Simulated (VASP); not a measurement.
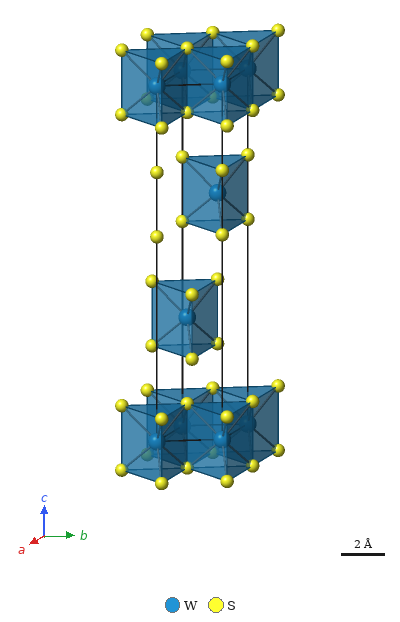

Figure 1. The input geometry (polyhedral view of the cell 3 times as large as that of the calculation, set on its symmetry axes, seen slightly off an axis; polyhedra are completed across the faces of the cell). An atom can appear more than once, as a periodic image.

## Run report: WS₂, geometry relaxation (part 1 of 3)

WS₂ (R3m, 3 atoms in the cell), computed with Kohn-Sham DFT of a periodic cell, PBEsol with D3(BJ), VASP PAW PBE potentials, recommended, no spin polarisation (VASP 6.6.1).

The structure derives from an entry of the Crystallography Open Database.

INCAR
```
SYSTEM = WS2
PREC = Accurate
ENCUT = 250
EDIFF = 1E-7
ISMEAR = 0
SIGMA = 0.02
LREAL = .FALSE.
LASPH = .TRUE.
NELM = 60
ALGO = Fast
ISIF = 3
LWAVE = .FALSE.
LCHARG = .FALSE.
GGA = PS
IVDW = 12
IBRION = 2
NSW = 80
EDIFFG = -0.002
KPAR = 4
```

KPOINTS
```
regular mesh
0
G
  12 12 12
  0 0 0
```

POSCAR
```
WS2                                     
1.0
    1.5545864376      0.8975409028      5.7840482062
   -1.5545864376      0.8975409028      5.7840482062
   -0.0000000000     -1.7950817964      5.7840482063
  W               S             
     1     2
Direct
     0.0006261949676179    0.0006261949676179    0.0006261949677459
     0.2434523388383759    0.2434523388383759    0.2434523388385095
     0.4246214661940004    0.4246214661940004    0.4246214661937387
```

Run on 4 threads of Intel Xeon @ 2.50GHz (Skylake/Cascade Lake), 128 GiB of memory available, shared host.

Command:
```bash
cat potpaw_PBE.64/W_sv/POTCAR potpaw_PBE.64/S/POTCAR > POTCAR
mpirun -np 4 vasp_std > vasp.out
```

OSZICAR
```
N       E                     dE             d eps       ncg     rms          rms(c)
DAV:   1     0.125262899081E+03    0.12526E+03   -0.90624E+03  6586   0.931E+02
DAV:   2    -0.215257860629E+02   -0.14679E+03   -0.14419E+03  8324   0.279E+02
DAV:   3    -0.262939976840E+02   -0.47682E+01   -0.47489E+01  7836   0.526E+01
DAV:   4    -0.263466633509E+02   -0.52666E-01   -0.52593E-01  8605   0.566E+00
DAV:   5    -0.263472337043E+02   -0.57035E-03   -0.57031E-03  8018   0.577E-01    0.295E+01
RMM:   6    -0.252871157022E+02    0.10601E+01   -0.29889E+00  7034   0.121E+01    0.128E+01
RMM:   7    -0.251451470012E+02    0.14197E+00   -0.75793E-01  7124   0.485E+00    0.506E+00
RMM:   8    -0.251553391737E+02   -0.10192E-01   -0.30326E-01  7101   0.322E+00    0.106E+00
RMM:   9    -0.251482972755E+02    0.70419E-02   -0.52059E-02  6696   0.172E+00    0.555E-01
RMM:  10    -0.251487988887E+02   -0.50161E-03   -0.91917E-03  7249   0.545E-01    0.718E-02
RMM:  11    -0.251488286923E+02   -0.29804E-04   -0.10881E-03  7339   0.218E-01    0.555E-02
RMM:  12    -0.251488376123E+02   -0.89200E-05   -0.16880E-04  7365   0.884E-02    0.250E-02
RMM:  13    -0.251488325873E+02    0.50250E-05   -0.33679E-05  6708   0.440E-02    0.184E-02
RMM:  14    -0.251488329104E+02   -0.32311E-06   -0.10624E-05  7398   0.222E-02    0.876E-03
RMM:  15    -0.251488330677E+02   -0.15733E-06   -0.24462E-06  7027   0.127E-02    0.292E-03
RMM:  16    -0.251488330149E+02    0.52813E-07   -0.60679E-07  6426   0.604E-03
   1 F= -.26425796E+02 E0= -.26425796E+02  d E =-.264258E+02
       N       E                     dE             d eps       ncg     rms          rms(c)
DAV:   1    -0.251520783885E+02   -0.32453E-02   -0.39894E-01  7432   0.723E+00    0.161E+00
RMM:   2    -0.251385978399E+02    0.13481E-01   -0.42639E-02  7089   0.157E+00    0.391E-01
RMM:   3    -0.251361389111E+02    0.24589E-02   -0.57828E-03  7046   0.583E-01    0.182E-01
RMM:   4    -0.251357086665E+02    0.43024E-03   -0.32018E-03  6569   0.434E-01    0.168E-01
RMM:   5    -0.251357915572E+02   -0.82891E-04   -0.48470E-04  7121   0.147E-01    0.476E-02
RMM:   6    -0.251357636823E+02    0.27875E-04   -0.20774E-04  6953   0.116E-01    0.199E-02
RMM:   7    -0.251357653748E+02   -0.16924E-05   -0.34508E-05  7078   0.500E-02    0.248E-02
RMM:   8    -0.251357658792E+02   -0.50446E-06   -0.59307E-06  7660   0.191E-02    0.240E-02
RMM:   9    -0.251357657919E+02    0.87358E-07   -0.28586E-06  6592   0.121E-02    0.394E-03
RMM:  10    -0.251357659787E+02   -0.18689E-06   -0.39471E-07  5090   0.500E-03    0.187E-03
RMM:  11    -0.251357660016E+02   -0.22856E-07   -0.81705E-08  4015   0.181E-03
   2 F= -.26424862E+02 E0= -.26424862E+02  d E =0.934648E-03
       N       E                     dE             d eps       ncg     rms          rms(c)
DAV:   1    -0.251523320562E+02   -0.16566E-01   -0.17651E-01  7697   0.483E+00    0.106E+00
RMM:   2    -0.251463916493E+02    0.59404E-02   -0.19321E-02  7110   0.105E+00    0.257E-01
RMM:   3    -0.251452674472E+02    0.11242E-02   -0.26270E-03  7062   0.389E-01    0.127E-01
RMM:   4    -0.251450661652E+02    0.20128E-03   -0.15218E-03  6560   0.297E-01    0.109E-01
RMM:   5    -0.251450967201E+02   -0.30555E-04   -0.22630E-04  7098   0.990E-02    0.344E-02
RMM:   6    -0.251450799628E+02    0.16757E-04   -0.91520E-05  7006   0.764E-02    0.134E-02
RMM:   7    -0.251450803184E+02   -0.35560E-06   -0.15735E-05  7090   0.333E-02    0.165E-02
RMM:   8    -0.251450807315E+02   -0.41305E-06   -0.27331E-06  7463   0.127E-02    0.160E-02
RMM:   9    -0.251450795247E+02    0.12068E-05   -0.14224E-06  6317   0.830E-03    0.270E-03
RMM:  10    -0.251450794255E+02    0.99134E-07   -0.22814E-07  4494   0.354E-03
   3 F= -.26426124E+02 E0= -.26426124E+02  d E =-.327385E-03
       N       E                     dE             d eps       ncg     rms          rms(c)
DAV:   1    -0.251440429547E+02    0.10366E-02   -0.34355E-02  6902   0.151E+00    0.196E-01
RMM:   2    -0.251435581077E+02    0.48485E-03   -0.26918E-03  7063   0.386E-01    0.764E-02
RMM:   3    -0.251434866111E+02    0.71497E-04   -0.30832E-04  6902   0.136E-01    0.547E-02
RMM:   4    -0.251434701028E+02    0.16508E-04   -0.10652E-04  6689   0.732E-02    0.442E-02
RMM:   5    -0.251434697606E+02    0.34226E-06   -0.17806E-05  7368   0.322E-02    0.180E-02
RMM:   6    -0.251434699154E+02   -0.15487E-06   -0.53413E-06  6937   0.181E-02    0.630E-03
RMM:   7    -0.251434701118E+02   -0.19632E-06   -0.94315E-07  6831   0.785E-03    0.384E-03
RMM:   8    -0.251434701904E+02   -0.78614E-07   -0.12855E-07  4068   0.291E-03
   4 F= -.26426422E+02 E0= -.26426422E+02  d E =-.298153E-03
       N       E                     dE             d eps       ncg     rms          rms(c)
DAV:   1    -0.251422857288E+02    0.11844E-02   -0.15395E-01  6429   0.321E+00    0.424E-01
RMM:   2    -0.251401323729E+02    0.21534E-02   -0.12021E-02  7008   0.820E-01    0.162E-01
RMM:   3    -0.251398187587E+02    0.31361E-03   -0.13650E-03  6864   0.286E-01    0.121E-01
RMM:   4    -0.251397462828E+02    0.72476E-04   -0.44036E-04  6704   0.151E-01    0.977E-02
RMM:   5    -0.251397389979E+02    0.72849E-05   -0.74116E-05  7327   0.681E-02    0.364E-02
RMM:   6    -0.251397383163E+02    0.68159E-06   -0.26055E-05  6861   0.399E-02    0.145E-02
RMM:   7    -0.251397389685E+02   -0.65220E-06   -0.42131E-06  7335   0.169E-02    0.730E-03
RMM:   8    -0.251397391339E+02   -0.16542E-06   -0.57569E-07  5779   0.606E-03    0.247E-03
RMM:   9    -0.251397392079E+02   -0.73977E-07   -0.11366E-07  4010   0.274E-03
   5 F= -.26426744E+02 E0= -.26426744E+02  d E =-.620682E-03
       N       E                     dE             d eps       ncg     rms          rms(c)
DAV:   1    -0.251388948070E+02    0.84433E-03   -0.96829E-03  6485   0.807E-01    0.108E-01
RMM:   2    -0.251387593090E+02    0.13550E-03   -0.75871E-04  7012   0.206E-01    0.408E-02
RMM:   3    -0.251387389117E+02    0.20397E-04   -0.86337E-05  6869   0.720E-02    0.307E-02
RMM:   4    -0.251387343509E+02    0.45609E-05   -0.27444E-05  6711   0.377E-02    0.249E-02
RMM:   5    -0.251387341811E+02    0.16980E-06   -0.45995E-06  7314   0.171E-02    0.908E-03
RMM:   6    -0.251387343231E+02   -0.14207E-06   -0.17282E-06  6842   0.103E-02    0.377E-03
RMM:   7    -0.251387344108E+02   -0.87634E-07   -0.27275E-07  4348   0.433E-03
   6 F= -.26426758E+02 E0= -.26426758E+02  d E =-.634255E-03
       N       E                     dE             d eps       ncg     rms          rms(c)
DAV:   1    -0.251396873170E+02   -0.95299E-03   -0.10733E-02  6474   0.993E-01    0.141E-01
RMM:   2    -0.251394711690E+02    0.21615E-03   -0.61099E-04  6858   0.193E-01    0.547E-02
RMM:   3    -0.251394200442E+02    0.51125E-04   -0.19592E-04  6535   0.106E-01    0.279E-02
RMM:   4    -0.251394191328E+02    0.91148E-06   -0.47604E-05  7604   0.443E-02    0.257E-02
RMM:   5    -0.251394179149E+02    0.12178E-05   -0.72055E-06  6850   0.201E-02    0.428E-03
RMM:   6    -0.251394172880E+02    0.62690E-06   -0.32478E-06  6932   0.131E-02    0.162E-03
RMM:   7    -0.251394172791E+02    0.89772E-08   -0.77663E-07  5828   0.599E-03
   7 F= -.26426766E+02 E0= -.26426766E+02  d E =-.779852E-05
       N       E                     dE             d eps       ncg     rms          rms(c)
DAV:   1    -0.251391873512E+02    0.22994E-03   -0.19923E-03  6430   0.427E-01    0.611E-02
RMM:   2    -0.251391464026E+02    0.40949E-04   -0.11473E-04  6872   0.831E-02    0.238E-02
RMM:   3    -0.251391370754E+02    0.93271E-05   -0.36309E-05  6508   0.456E-02    0.119E-02
RMM:   4    -0.251391370010E+02    0.74425E-07   -0.89806E-06  7601   0.193E-02    0.110E-02
RMM:   5    -0.251391370649E+02   -0.63897E-07   -0.13794E-06  6664   0.872E-03    0.179E-03
RMM:   6    -0.251391370121E+02    0.52790E-07   -0.61405E-07  5936   0.560E-03
   8 F= -.26426776E+02 E0= -.26426776E+02  d E =-.176722E-04
       N       E                     dE             d eps       ncg     rms          rms(c)
DAV:   1    -0.251391447643E+02   -0.76995E-05   -0.16782E-06  7934   0.117E-02    0.272E-03
RMM:   2    -0.251391447434E+02    0.20977E-07   -0.10932E-07  3678   0.229E-03
   9 F= -.26426776E+02 E0= -.26426776E+02  d E =-.177144E-04
       N       E                     dE             d eps       ncg     rms          rms(c)
DAV:   1    -0.251392955220E+02   -0.15076E-03   -0.46615E-04  6435   0.207E-01    0.294E-02
RMM:   2    -0.251392860006E+02    0.95214E-05   -0.26902E-05  6860   0.404E-02    0.114E-02
RMM:   3    -0.251392836811E+02    0.23194E-05   -0.85656E-06  6527   0.222E-02    0.592E-03
RMM:   4    -0.251392835952E+02    0.85893E-07   -0.20749E-06  7461   0.932E-03    0.543E-03
RMM:   5    -0.251392834628E+02    0.13243E-06   -0.33248E-07  5053   0.427E-03    0.875E-04
RMM:   6    -0.251392834180E+02    0.44792E-07   -0.14776E-07  4223   0.257E-03
  10 F= -.26426773E+02 E0= -.26426773E+02  d E =-.151284E-04
       N       E                     dE             d eps       ncg     rms          rms(c)
DAV:   1    -0.251391674927E+02    0.11597E-03   -0.38820E-04  6426   0.189E-01    0.271E-02
RMM:   2    -0.251391595142E+02    0.79785E-05   -0.22095E-05  6866   0.366E-02    0.105E-02
RMM:   3    -0.251391577151E+02    0.17991E-05   -0.70391E-06  6516   0.201E-02    0.523E-03
RMM:   4    -0.251391577232E+02   -0.80995E-08   -0.17088E-06  7357   0.844E-03    0.484E-03
RMM:   5    -0.251391577860E+02   -0.62811E-07   -0.26770E-07  4774   0.379E-03
  11 F= -.26426776E+02 E0= -.26426776E+02  d E =-.176507E-04
       N       E                     dE             d eps       ncg     rms          rms(c)
DAV:   1    -0.251386599320E+02    0.49779E-03   -0.87885E-04  6885   0.381E-01    0.720E-02
RMM:   2    -0.251386410043E+02    0.18928E-04   -0.76178E-05  7030   0.753E-02    0.192E-02
RMM:   3    -0.251386366045E+02    0.43998E-05   -0.13375E-05  6856   0.293E-02    0.620E-03
RMM:   4    -0.251386363037E+02    0.30081E-06   -0.44472E-06  6584   0.167E-02    0.706E-03
RMM:   5    -0.251386366958E+02   -0.39213E-06   -0.74732E-07  6674   0.660E-03    0.175E-03
RMM:   6    -0.251386368306E+02   -0.13473E-06   -0.35332E-07  4949   0.476E-03    0.108E-03
RMM:   7    -0.251386368383E+02   -0.77603E-08   -0.44415E-08  3903   0.184E-03
  12 F= -.26426772E+02 E0= -.26426772E+02  d E =0.364464E-05
       N       E                     dE             d eps       ncg     rms          rms(c)
DAV:   1    -0.251390367331E+02   -0.39990E-03   -0.48419E-04  6940   0.282E-01    0.537E-02
RMM:   2    -0.251390264287E+02    0.10304E-04   -0.41515E-05  7022   0.557E-02    0.146E-02
RMM:   3    -0.251390240493E+02    0.23794E-05   -0.74253E-06  6846   0.218E-02    0.466E-03
RMM:   4    -0.251390236327E+02    0.41660E-06   -0.24392E-06  6583   0.124E-02    0.521E-03
RMM:   5    -0.251390234356E+02    0.19714E-06   -0.41779E-07  5445   0.487E-03    0.127E-03
RMM:   6    -0.251390233155E+02    0.12008E-06   -0.18471E-07  4124   0.340E-03    0.837E-04
RMM:   7    -0.251390233098E+02    0.57285E-08   -0.20741E-08  3803   0.125E-03
  13 F= -.26426776E+02 E0= -.26426776E+02  d E =-.735048E-06
```

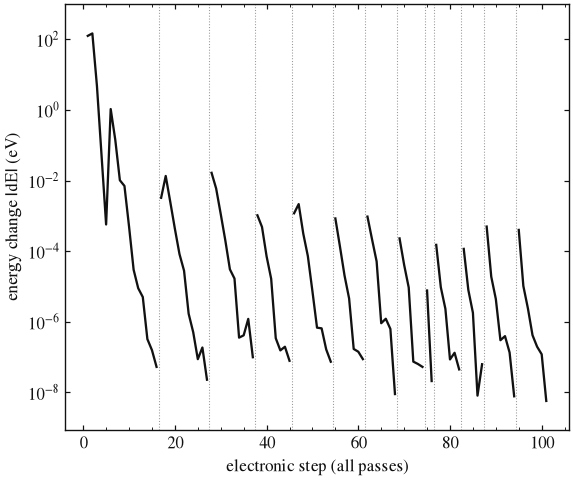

Figure 2. Convergence of the self-consistent field: energy change |dE| against the electronic step. Each stretch between dotted lines is the SCF of one geometry step of a relaxation. The 13 ionic steps take 2 to 16 electronic steps each. The density is held fixed in the first few steps, and dE rises again when its update begins.

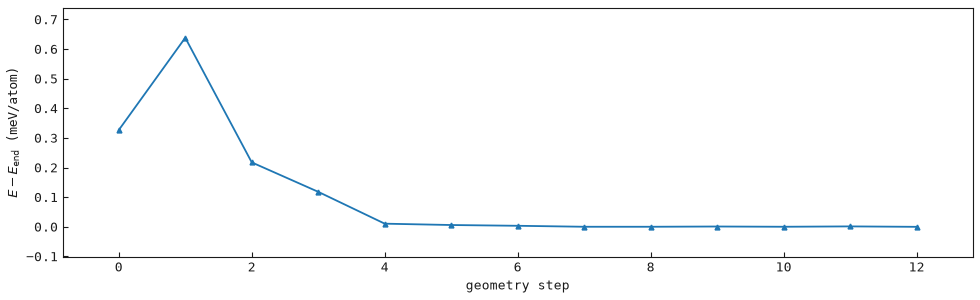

Figure 3. Progress of the relaxation, step by step (steps are counted from 0).

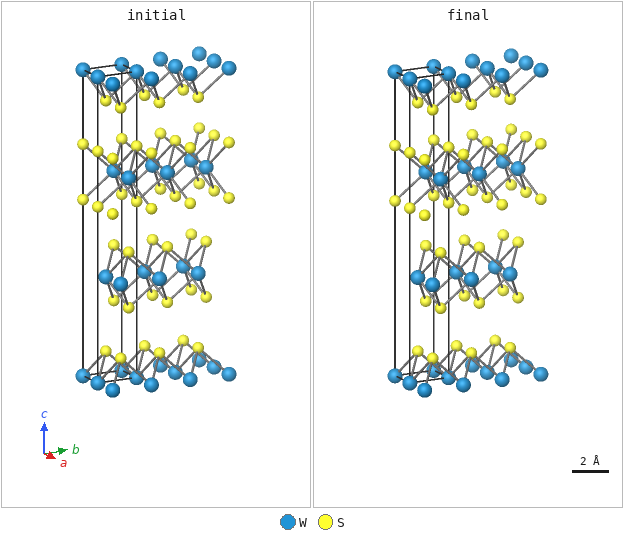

Figure 4. Before (left) and after (right) the relaxation, at one scale (ball-and-stick view of the cell 3 times as large as that of the calculation, set on its symmetry axes, repeated 2 × 3 × 1, seen slightly off an axis). The largest moves relative to the cell, 0.009 Å, are those of S2 and S3. W stays in place. The volume changes by −0.8 %, with a = b 3.109 → 3.107 Å (−0.1 %), c 17.352 → 17.239 Å (−0.6 %). The space group stays R3m (No. 160). The energy falls by 0.3 meV per atom in 12 geometry steps. The largest force component goes from 0.0034 to 0.00074 eV/Å. (Atoms are counted from 1 in the order of the input.)

Parts of OUTCAR
```
SYSTEM = WS2
   PREC = Accurate
   ENCUT = 250
   EDIFF = 1E-7
   ISMEAR = 0
   LREAL = .FALSE.
   LASPH = .TRUE.
   NELM = 60
   ISIF = 3
   GGA = PS
   IVDW = 12
   IBRION = 2
   NSW = 80
   EDIFFG = -0.002
 IVDW          = 12
 VDW_S6        =  1.00000000  s6, scaling of the dipole-dipole dispersion
 VDW_S8        =  2.94910002  s8, scaling of the dipole-quadrupole dispersion
 VDW_A1        =  0.44659999  a1, scaling of the critical radii
 VDW_A2        =  6.17420006  a2, offset of the critical radii
 VDW_RADIUS    = 50.20216178  two-body interaction cutoff (in Angstroms)
 VDW_CNRADIUS  = 21.16708996  CN, coordination number cutoff (in Angstroms)

 ion  position               nearest neighbor table
   1  0.001  0.001  0.001-   2 2.39   2 2.39   2 2.39   3 2.39   3 2.39   3 2.39
   2  0.243  0.243  0.243-   1 2.39   1 2.39   1 2.39
   3  0.425  0.425  0.425-   1 2.39   1 2.39   1 2.39

  LATTYP: Found a trigonal (rhomboedric) cell.
 ALAT       =     6.0561978432
 COS(alpha) =     0.8682169249

  Lattice vectors:

 A1 = (   1.5545864376,   0.8975409028,   5.7840482062)
 A2 = (  -1.5545864376,   0.8975409028,   5.7840482062)
 A3 = (   0.0000000000,  -1.7950817964,   5.7840482063)

Analysis of symmetry for initial positions (statically):
=====================================================================
 Subroutine PRICEL returns:
 Original cell was already a primitive cell.

 Routine SETGRP: Setting up the symmetry group for a
 trigonal (rhombohedral) supercell.

 Subroutine GETGRP returns: Found  6 space group operations
 (whereof  6 operations were pure point group operations)
 out of a pool of 12 trial point group operations.

The static configuration has the point symmetry C_3v.
```

The PBEsol+D3(BJ) cell relaxation behind this (3 atoms in its input) needed 3.4 min of wall time on 4 MPI ranks of Intel Xeon Platinum 8259CL (Skylake/Cascade Lake). The machine was shared, so the time is rough.
